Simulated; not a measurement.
**Run report: Cu12N, geometry relaxation (part 1 of 3)**

System: Cu12N (slab, 13 atoms in the cell).
Method: DFT PBE, scalar-relativistic, plane waves, PAW, PAW set soft_1, no spin polarisation.

The structure derives from an entry of the Crystallography Open Database. The input holds or restrains some coordinates. Forces given for the steps count only the free coordinates. Figures and captions count atoms from 1; the log counts them from 0 in places.

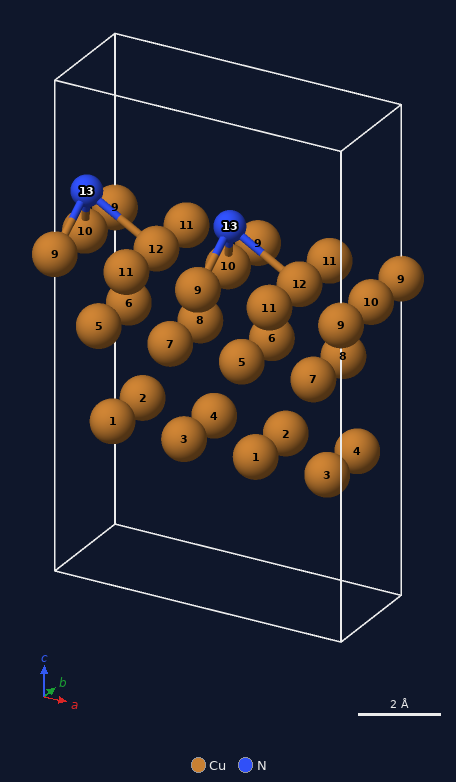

**Figure 1.** The starting structure (ball-and-stick view of the 2 × 1 repeat of the cell, with the vacuum cut short, seen slightly off an axis; bonded neighbours outside the cell are drawn too; atoms are numbered from 1 in the order of the input). An atom can appear more than once, as a periodic image.

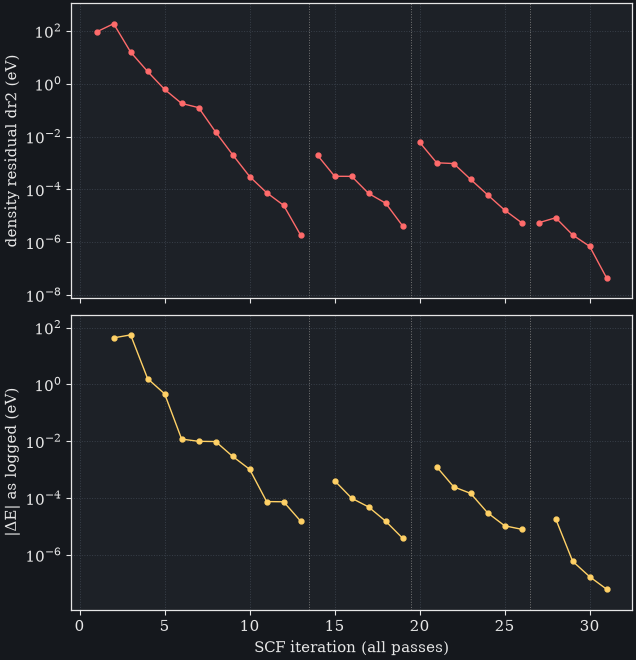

**Figure 2.** Convergence of the self-consistent field: density residual dr2 and size of the energy change against the SCF iteration. The dotted lines part the SCF passes of the relaxation: geometry steps, rejected trials and re-solves on a re-selected basis. The passes take 13, 6, 7 and 5 iterations.

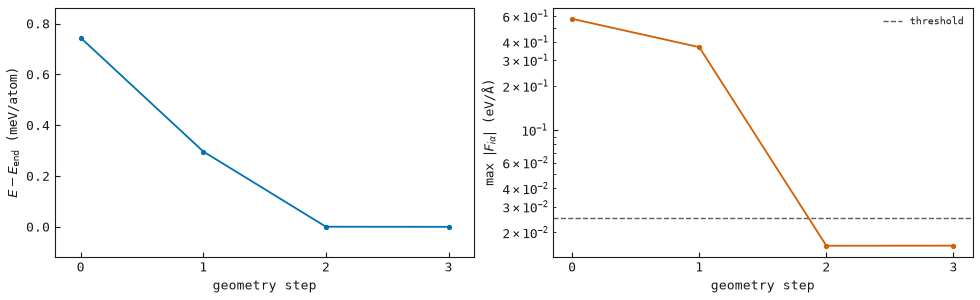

**Figure 3.** Progress of the restrained relaxation, step by step (the first geometry is step 0 here and step 1 in the log).

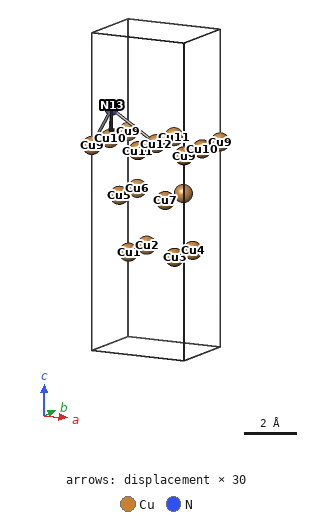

**Figure 4.** The starting structure with the displacements as black arrows, magnified 30 times (ball-and-stick view of the cell of the calculation, with the vacuum cut short, seen slightly off an axis). The atom that moves furthest is N13 (0.034 Å). Cu stays in place. The lattice vectors keep their values. Among the contacts that change: Cu10–N13 1.711 → 1.686 Å, Cu9–N13 2.006 → 1.985 Å, Cu12–N13 2.263 → 2.244 Å. Over 3 geometry steps the energy falls by 0.7 meV per atom. The largest force component goes from 0.58 to 0.016 eV/Å. (Atoms are counted from 1 in the order of the input.)

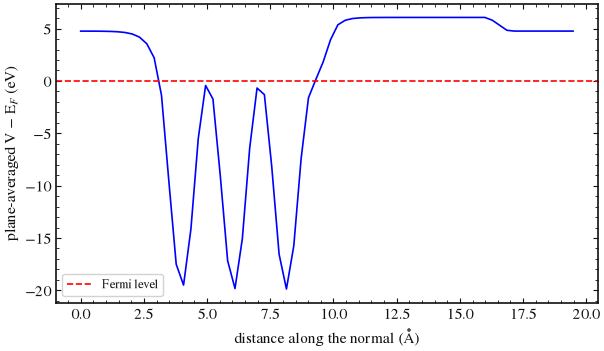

**Figure 5.** Plane average of the electrostatic potential energy of an electron across the cell, from the Fermi level. The vacuum level lies 6.07 eV above the Fermi level on the upper side and 4.76 eV on the lower.

The input that produced these results follows, with the program's output.

### The input
```yaml
crystal:
  lattice:
    - [5.1319544695, 0.0, 0.0]
    - [-2.5659772347, 4.4444029416, 0.0]
    - [0.0, 0.0, 19.6215699228]
  atoms:
    - { symbol: Cu, position: [0.3333333333, 0.1666666667, 0.2038572864] }
    - { symbol: Cu, position: [0.3333333333, 0.6666666667, 0.2038572864] }
    - { symbol: Cu, position: [0.8333333333, 0.1666666667, 0.2038572864] }
    - { symbol: Cu, position: [0.8333333333, 0.6666666667, 0.2038572864] }
    - { symbol: Cu, position: [0.1666666667, 0.3333333333, 0.3088787979] }
    - { symbol: Cu, position: [0.1666666667, 0.8333333333, 0.3088787979] }
    - { symbol: Cu, position: [0.6666666667, 0.3333333333, 0.3088787979] }
    - { symbol: Cu, position: [0.6666666667, 0.8333333333, 0.3088787979] }
    - { symbol: Cu, position: [0.0, 0.0, 0.4139103015] }
    - { symbol: Cu, position: [0.0, 0.5, 0.4139103015] }
    - { symbol: Cu, position: [0.5, 0.0, 0.4139103015] }
    - { symbol: Cu, position: [0.5, 0.5, 0.4139103015] }
    - { symbol: "N", position: [0.0833333333, 0.3333333333, 0.4793095099] }
basis:
  ecutwfc: 420
kpoints:
  mp_grid: { grid: [6, 6, 1] }
hamiltonian:
  xc: pbe
  pseudopotentials: { kind: paw, paw: { folder: soft_1 } }
scf:
  occupations: { method: gaussian, width: 0.1 }
output:
  forces: true
  eigenvalues: true
relax:
  adjacent_minimum: "off"
  f_tol: 0.025
  max_steps: 16
  constraints:
    - { sites: [0, 1, 2, 3, 4, 5, 6, 7, 8, 9, 10, 11] }
    - { sites: [12], fix: xy }
efield:
  axis: 3
  dipole_correction: true
  ramp_width: 0.04
```

Run as:
```bash
dft run input.yaml --threads 4 --pin off --max-ram 12288MiB --backend cpu --events-out ev --progress --plain --runs-dir out
```

### What the program printed
```
Engine: dft, x86_64-unknown-linux-gnu
Pseudopotentials: kind: paw
Pseudopotential: Cu, paw, valence charge 19, recommended cutoff 420 eV (normal), [file]
Pseudopotential: N, paw, valence charge 5, recommended cutoff 420 eV (normal), [file]
Functional definition: PBE
  parameter kappa = 0.804
  parameter beta = 0.06672455060314922
  exchange = pbe_x(kappa = kappa, mu = beta*pi^2/3)
  correlation = pbe_c(beta = beta)
Crystal: 13 atoms, lattice volume = 447.538 Å³
Basis set: ecut = 420 eV, 8735 PW (Γ), exchange–correlation on 72×72×270 points (8 copies of the dense FFT grid, shifted against one another)
Bands: 140, of which v1, the nominal top of the filled ones, is band 117 counted from 1 (116 counted from 0)
Symmetry: 1 space group operations
Space group: P1 (ITA 1), of the structure as read, at distance tolerance 7.6e-5 Å
k-points: 20 of 36 (time reversal used)
Non-local potential: Cu, projectors of the file, l = 0: 3, l = 1: 2, l = 2: 3, l = 3: 1
Non-local potential: N, projectors of the file, l = 0: 2, l = 1: 2, l = 2: 1
PAW form: soft (Blöchl's): semilocal exchange-correlation on the pseudo side does not see the compensation charge
PAW one-centre angular grid: Cu, 590 points (default); XC on 64 Gauss nodes
PAW one-centre angular grid: N, 110 points (default); XC on 64 Gauss nodes
Initial density: superposition of atomic densities (neutral atoms: chi_scale 0, normalization atom)
Initial wavefunctions: pseudopotential atomic-orbital guess
Functional: x = pbe(κ = 0.804, μ = 0.2195149727645171), c = pbe(β = 0.06672455060314922)
SCF iter   1: F=—  HF=-79894.241368 eV  |F-HF|=—  |Δ(HF+E_count)|=         —  Δρ=1.65e-1  dr2=9.25e1  ethr=3.10e-3  p=0.000 e·Å  D=4.98e-5 V/Å  ΔV_dip=-0.00 eV  dr2_dipole=3.43e0  V_vac-E_F(+/−)=4.50/4.50 eV  ⟨swp⟩=7.8  Hψ=11775  notcnv=0  defer=112
efield: sawtooth ramp at fractional position 0.8216 (placed from the atoms, in the widest stretch of the axis that holds none; the zero of the levels goes with the place), width 0.0400; the density the first Hamiltonian is built on has a dipole p = 0.000 e·Å; the dipole correction subtracts the counter field D = 4.98e-5 V/Å, which shifts the + side's vacuum level by -0.00 eV against the − side's; the planar-averaged density in the ramp window peaks in size at 5.5e-5 e/Å³
preconditioner: auto → LDOS  [metal: Δε(μ)=0.007 eV  Ē_g=7.385 eV  σ=0.100 eV  W_gap=0.04  n_scr=92 (ndim 8)  ℏωp=20.5 eV  f_vac=0.613  D(μ)=7.84/eV (n_scr^D=52)  β→1.0]
SCF iter   2: F=—  HF=-79937.433537 eV  |F-HF|=—  |Δ(HF+E_count)|=    4.32e1  Δρ=2.63e-1  dr2=1.88e2  ethr=3.10e-3  p=-0.147 e·Å  D=-5.93e-2 V/Å  ΔV_dip=1.16 eV  dr2_dipole=2.72e0  V_vac-E_F(+/−)=4.75/3.58 eV  ⟨swp⟩=4.0  Hψ=8663  notcnv=0  defer=328  recentre
SCF iter   3: F=—  HF=-79882.284455 eV  |F-HF|=—  |Δ(HF+E_count)|=    5.51e1  Δρ=6.49e-2  dr2=1.59e1  ethr=3.10e-3  p=-0.124 e·Å  D=-5.03e-2 V/Å  ΔV_dip=0.99 eV  dr2_dipole=4.19e-1  V_vac-E_F(+/−)=5.65/4.66 eV  ⟨swp⟩=4.0  Hψ=7343  notcnv=0  defer=313
SCF iter   4: F=—  HF=-79880.692116 eV  |F-HF|=—  |Δ(HF+E_count)|=    1.59e0  Δρ=3.25e-2  dr2=2.92e0  ethr=3.10e-3  p=-0.166 e·Å  D=-6.72e-2 V/Å  ΔV_dip=1.32 eV  dr2_dipole=1.02e-3  V_vac-E_F(+/−)=5.80/4.48 eV  ⟨swp⟩=2.0  Hψ=5063  notcnv=0  defer=319
SCF iter   5: F=—  HF=-79880.227503 eV  |F-HF|=—  |Δ(HF+E_count)|=   4.65e-1  Δρ=1.18e-2  dr2=6.11e-1  ethr=1.25e-3  p=-0.172 e·Å  D=-6.94e-2 V/Å  ΔV_dip=1.36 eV  dr2_dipole=5.63e-2  V_vac-E_F(+/−)=6.04/4.68 eV  ⟨swp⟩=2.0  Hψ=4622  notcnv=0  defer=310
SCF iter   6: F=—  HF=-79880.215573 eV  |F-HF|=—  |Δ(HF+E_count)|=   1.19e-2  Δρ=5.68e-3  dr2=1.80e-1  ethr=2.62e-4  p=-0.171 e·Å  D=-6.92e-2 V/Å  ΔV_dip=1.36 eV  dr2_dipole=4.15e-3  V_vac-E_F(+/−)=6.05/4.70 eV  ⟨swp⟩=2.0  Hψ=3722  notcnv=0  defer=310
SCF iter   7: F=—  HF=-79880.225506 eV  |F-HF|=—  |Δ(HF+E_count)|=   9.93e-3  Δρ=5.83e-3  dr2=1.25e-1  ethr=7.72e-5  p=-0.168 e·Å  D=-6.81e-2 V/Å  ΔV_dip=1.34 eV  dr2_dipole=5.46e-3  V_vac-E_F(+/−)=6.08/4.74 eV  ⟨swp⟩=2.0  Hψ=3900  notcnv=0  defer=310
SCF iter   8: F=—  HF=-79880.215751 eV  |F-HF|=—  |Δ(HF+E_count)|=   9.76e-3  Δρ=1.45e-3  dr2=1.49e-2  ethr=5.37e-5  p=-0.173 e·Å  D=-7.00e-2 V/Å  ΔV_dip=1.37 eV  dr2_dipole=2.81e-3  V_vac-E_F(+/−)=6.13/4.76 eV  ⟨swp⟩=2.1  Hψ=3767  notcnv=0  defer=310
SCF iter   9: F=—  HF=-79880.218679 eV  |F-HF|=—  |Δ(HF+E_count)|=   2.93e-3  Δρ=6.58e-4  dr2=2.06e-3  ethr=6.41e-6  p=-0.172 e·Å  D=-6.97e-2 V/Å  ΔV_dip=1.37 eV  dr2_dipole=2.28e-4  V_vac-E_F(+/−)=6.13/4.76 eV  ⟨swp⟩=2.0  Hψ=4057  notcnv=0  defer=310
SCF iter  10: F=—  HF=-79880.219711 eV  |F-HF|=—  |Δ(HF+E_count)|=   1.03e-3  Δρ=3.02e-4  dr2=3.07e-4  ethr=8.85e-7  p=-0.172 e·Å  D=-6.97e-2 V/Å  ΔV_dip=1.37 eV  dr2_dipole=1.36e-5  V_vac-E_F(+/−)=6.13/4.76 eV  ⟨swp⟩=2.0  Hψ=3784  notcnv=0  defer=310
SCF iter  11: F=—  HF=-79880.219786 eV  |F-HF|=—  |Δ(HF+E_count)|=   7.53e-5  Δρ=1.26e-4  dr2=7.50e-5  ethr=1.32e-7  p=-0.173 e·Å  D=-6.98e-2 V/Å  ΔV_dip=1.37 eV  dr2_dipole=8.63e-6  V_vac-E_F(+/−)=6.13/4.76 eV  ⟨swp⟩=2.0  Hψ=3758  notcnv=0  defer=310
SCF iter  12: F=—  HF=-79880.219860 eV  |F-HF|=—  |Δ(HF+E_count)|=   7.41e-5  Δρ=7.86e-5  dr2=2.49e-5  ethr=3.22e-8  p=-0.173 e·Å  D=-6.98e-2 V/Å  ΔV_dip=1.37 eV  dr2_dipole=7.89e-7  V_vac-E_F(+/−)=6.13/4.76 eV  ⟨swp⟩=2.0  Hψ=3826  notcnv=0  defer=310
SCF iter  13: F=-79880.219883 eV  HF=-79880.219876 eV  |F-HF|=7.07e-6  |Δ(HF+E_count)|=   1.54e-5  Δρ=2.22e-5  dr2=1.85e-6  ethr=6.71e-9  p=-0.173 e·Å  D=-6.99e-2 V/Å  ΔV_dip=1.37 eV  dr2_dipole=4.34e-11  V_vac-E_F(+/−)=6.13/4.76 eV  ⟨swp⟩=16.0  Hψ=15042  notcnv=0
WARN: efield: at this solve's end the planar-averaged density reaches -5.36e-5 e/Å³ inside the ramp window [0.7706, 0.9125] (bound 1e-5 e/Å³); by the running means of the window's planes the mean density over a ramp is at most 1.08e-5 e/Å³, which is held to the bound (the quickstart, § The vacuum guard, A window that rings); the window's nearer edge stands 5.72 Å from this solve's nearest atom along the axis. Its work functions, free energy, forces, stress, dipole, levels and responses can be off, and this figure does not tell by how much. A short vacuum, a low `basis.ecutwfc` or `basis.ecutrho_ratio` and negative occupations (`scf.occupations.method`) can put density there. See the manual's quickstart, § The vacuum guard
SCF 1 converged in 13 iterations: F = -79880.219883 eV  dr2 = 1.85e-6
  greatest PAW one-centre occupation: 1.000 electrons in one spin orbital (limit 2), on the Cu atom at site 10 (counted from 0), in its partial waves of l = 0
relax step   1: F+E_penalty+E_count = -79880.21988267 eV  Δ(F+E_penalty+E_count) = +0.000e0 eV  max|allowed force component| = 5.761e-1 eV/Å  Δτ_max = 0.0000 Å  (13 SCF iters, dr2 threshold 1.56e-5 eV, accepted)
Initial density: handed on by an earlier stage of this run
Initial wavefunctions: those handed on with the density
iter 1 solved again at ethr=8.40e-7 eV; its pass at ethr=3.10e-3 eV (dr2=1.96e-3 eV) is discarded
SCF iter   1: F=—  HF=-79880.226042 eV  |F-HF|=—  |Δ(HF+E_count)|=         —  Δρ=7.37e-4  dr2=1.93e-3  ethr=8.40e-7  p=-0.173 e·Å  D=-6.99e-2 V/Å  ΔV_dip=1.37 eV  dr2_dipole=1.78e-6  V_vac-E_F(+/−)=6.13/4.76 eV  ⟨swp⟩=2.0  Hψ=7973  notcnv=0  defer=88
efield: sawtooth ramp at fractional position 0.8216 (handed on by an earlier solve), width 0.0400; the density the first Hamiltonian is built on has a dipole p = -0.173 e·Å; the dipole correction subtracts the counter field D = -6.99e-2 V/Å, which shifts the + side's vacuum level by +1.37 eV against the − side's; the planar-averaged density in the ramp window peaks in size at 5.3e-5 e/Å³
preconditioner: auto → LDOS  [metal: Δε(μ)=0.011 eV  Ē_g=8.324 eV  σ=0.100 eV  W_gap=0.06  n_scr=92 (ndim 8)  ℏωp=20.5 eV  f_vac=0.615  D(μ)=8.59/eV (n_scr^D=52)  β→1.0]
SCF iter   2: F=—  HF=-79880.225635 eV  |F-HF|=—  |Δ(HF+E_count)|=   4.07e-4  Δρ=2.47e-4  dr2=3.14e-4  ethr=8.30e-7  p=-0.170 e·Å  D=-6.87e-2 V/Å  ΔV_dip=1.35 eV  dr2_dipole=4.26e-6  V_vac-E_F(+/−)=6.11/4.76 eV  ⟨swp⟩=2.0  Hψ=3853  notcnv=0  defer=88
SCF iter   3: F=—  HF=-79880.225734 eV  |F-HF|=—  |Δ(HF+E_count)|=   9.90e-5  Δρ=3.21e-4  dr2=3.12e-4  ethr=1.35e-7  p=-0.170 e·Å  D=-6.88e-2 V/Å  ΔV_dip=1.35 eV  dr2_dipole=2.17e-6  V_vac-E_F(+/−)=6.11/4.76 eV  ⟨swp⟩=2.0  Hψ=4822  notcnv=0  defer=88
SCF iter   4: F=—  HF=-79880.225685 eV  |F-HF|=—  |Δ(HF+E_count)|=   4.85e-5  Δρ=1.39e-4  dr2=7.00e-5  ethr=1.34e-7  p=-0.170 e·Å  D=-6.86e-2 V/Å  ΔV_dip=1.35 eV  dr2_dipole=1.33e-6  V_vac-E_F(+/−)=6.11/4.76 eV  ⟨swp⟩=2.3  Hψ=4579  notcnv=0  defer=88
SCF iter   5: F=—  HF=-79880.225700 eV  |F-HF|=—  |Δ(HF+E_count)|=   1.54e-5  Δρ=9.33e-5  dr2=3.01e-5  ethr=3.01e-8  p=-0.170 e·Å  D=-6.86e-2 V/Å  ΔV_dip=1.35 eV  dr2_dipole=1.65e-6  V_vac-E_F(+/−)=6.11/4.76 eV  ⟨swp⟩=3.0  Hψ=4442  notcnv=0  defer=88
SCF iter   6: F=-79880.225706 eV  HF=-79880.225704 eV  |F-HF|=2.06e-6  |Δ(HF+E_count)|=   3.86e-6  Δρ=2.40e-5  dr2=4.12e-6  ethr=8.90e-9  p=-0.170 e·Å  D=-6.86e-2 V/Å  ΔV_dip=1.35 eV  dr2_dipole=7.42e-7  V_vac-E_F(+/−)=6.11/4.76 eV  ⟨swp⟩=10.9  Hψ=11773  notcnv=0
WARN: efield: at this solve's end the planar-averaged density reaches -5.34e-5 e/Å³ inside the ramp window [0.7706, 0.9125] (bound 1e-5 e/Å³); by the running means of the window's planes the mean density over a ramp is at most 1.08e-5 e/Å³, which is held to the bound (the quickstart, § The vacuum guard, A window that rings); the window's nearer edge stands 5.72 Å from this solve's nearest atom along the axis. Its work functions, free energy, forces, stress, dipole, levels and responses can be off, and this figure does not tell by how much. A short vacuum, a low `basis.ecutwfc` or `basis.ecutrho_ratio` and negative occupations (`scf.occupations.method`) can put density there. See the manual's quickstart, § The vacuum guard
SCF 2 converged in 6 iterations: F = -79880.225706 eV  dr2 = 4.12e-6
relax step   2: F+E_penalty+E_count = -79880.22570636 eV  Δ(F+E_penalty+E_count) = -5.824e-3 eV  max|allowed force component| = 3.691e-1 eV/Å  Δτ_max = 0.0123 Å  (6 SCF iters, dr2 threshold 2.07e-5 eV, accepted)
SCF iter   1: F=—  HF=-79880.230665 eV  |F-HF|=—  |Δ(HF+E_count)|=         —  Δρ=1.30e-3  dr2=6.05e-3  ethr=2.56e-5  p=-0.170 e·Å  D=-6.86e-2 V/Å  ΔV_dip=1.35 eV  dr2_dipole=1.84e-5  V_vac-E_F(+/−)=6.11/4.76 eV  ⟨swp⟩=2.0  Hψ=4896  notcnv=0  defer=269
efield: sawtooth ramp at fractional position 0.8216 (handed on by an earlier solve), width 0.0400; the density the first Hamiltonian is built on has a dipole p = -0.170 e·Å; the dipole correction subtracts the counter field D = -6.86e-2 V/Å, which shifts the + side's vacuum level by +1.35 eV against the − side's; the planar-averaged density in the ramp window peaks in size at 5.3e-5 e/Å³
preconditioner: auto → LDOS  [metal: Δε(μ)=0.007 eV  Ē_g=8.314 eV  σ=0.100 eV  W_gap=0.04  n_scr=92 (ndim 8)  ℏωp=20.5 eV  f_vac=0.616  D(μ)=8.52/eV (n_scr^D=52)  β→1.0]
SCF iter   2: F=—  HF=-79880.229406 eV  |F-HF|=—  |Δ(HF+E_count)|=   1.26e-3  Δρ=4.50e-4  dr2=1.02e-3  ethr=2.60e-6  p=-0.164 e·Å  D=-6.64e-2 V/Å  ΔV_dip=1.30 eV  dr2_dipole=1.77e-5  V_vac-E_F(+/−)=6.07/4.76 eV  ⟨swp⟩=2.1  Hψ=4598  notcnv=0  defer=290
SCF iter   3: F=—  HF=-79880.229656 eV  |F-HF|=—  |Δ(HF+E_count)|=   2.49e-4  Δρ=5.55e-4  dr2=9.53e-4  ethr=4.36e-7  p=-0.165 e·Å  D=-6.66e-2 V/Å  ΔV_dip=1.31 eV  dr2_dipole=4.86e-6  V_vac-E_F(+/−)=6.07/4.76 eV  ⟨swp⟩=3.0  Hψ=4840  notcnv=0  defer=290
SCF iter   4: F=—  HF=-79880.229510 eV  |F-HF|=—  |Δ(HF+E_count)|=   1.46e-4  Δρ=2.54e-4  dr2=2.39e-4  ethr=4.09e-7  p=-0.164 e·Å  D=-6.63e-2 V/Å  ΔV_dip=1.30 eV  dr2_dipole=5.75e-6  V_vac-E_F(+/−)=6.07/4.76 eV  ⟨swp⟩=2.0  Hψ=4459  notcnv=0  defer=290
SCF iter   5: F=—  HF=-79880.229540 eV  |F-HF|=—  |Δ(HF+E_count)|=   3.01e-5  Δρ=1.22e-4  dr2=6.18e-5  ethr=1.02e-7  p=-0.164 e·Å  D=-6.63e-2 V/Å  ΔV_dip=1.30 eV  dr2_dipole=5.65e-6  V_vac-E_F(+/−)=6.06/4.76 eV  ⟨swp⟩=2.5  Hψ=3818  notcnv=0  defer=290
SCF iter   6: F=—  HF=-79880.229551 eV  |F-HF|=—  |Δ(HF+E_count)|=   1.06e-5  Δρ=5.84e-5  dr2=1.64e-5  ethr=2.65e-8  p=-0.164 e·Å  D=-6.63e-2 V/Å  ΔV_dip=1.30 eV  dr2_dipole=2.01e-6  V_vac-E_F(+/−)=6.06/4.76 eV  ⟨swp⟩=2.6  Hψ=3862  notcnv=0  defer=290
SCF iter   7: F=-79880.229554 eV  HF=-79880.229559 eV  |F-HF|=5.07e-6  |Δ(HF+E_count)|=   7.97e-6  Δρ=2.79e-5  dr2=5.46e-6  ethr=3.65e-9  p=-0.164 e·Å  D=-6.63e-2 V/Å  ΔV_dip=1.30 eV  dr2_dipole=1.23e-6  V_vac-E_F(+/−)=6.06/4.76 eV  ⟨swp⟩=11.7  Hψ=12248  notcnv=0
WARN: efield: at this solve's end the planar-averaged density reaches -5.32e-5 e/Å³ inside the ramp window [0.7706, 0.9125] (bound 1e-5 e/Å³); by the running means of the window's planes the mean density over a ramp is at most 1.07e-5 e/Å³, which is held to the bound (the quickstart, § The vacuum guard, A window that rings); the window's nearer edge stands 5.72 Å from this solve's nearest atom along the axis. Its work functions, free energy, forces, stress, dipole, levels and responses can be off, and this figure does not tell by how much. A short vacuum, a low `basis.ecutwfc` or `basis.ecutrho_ratio` and negative occupations (`scf.occupations.method`) can put density there. See the manual's quickstart, § The vacuum guard
SCF 3 converged in 7 iterations: F = -79880.229554 eV  dr2 = 5.46e-6
```

Time and hardware: the PBE relaxation behind this (13 atoms in its input) took 93 s of wall time on 4 threads of Intel Xeon Platinum 8488C (Sapphire Rapids), with a peak memory of 2 GiB. The host was shared, so the time is rough. The program was a development build.
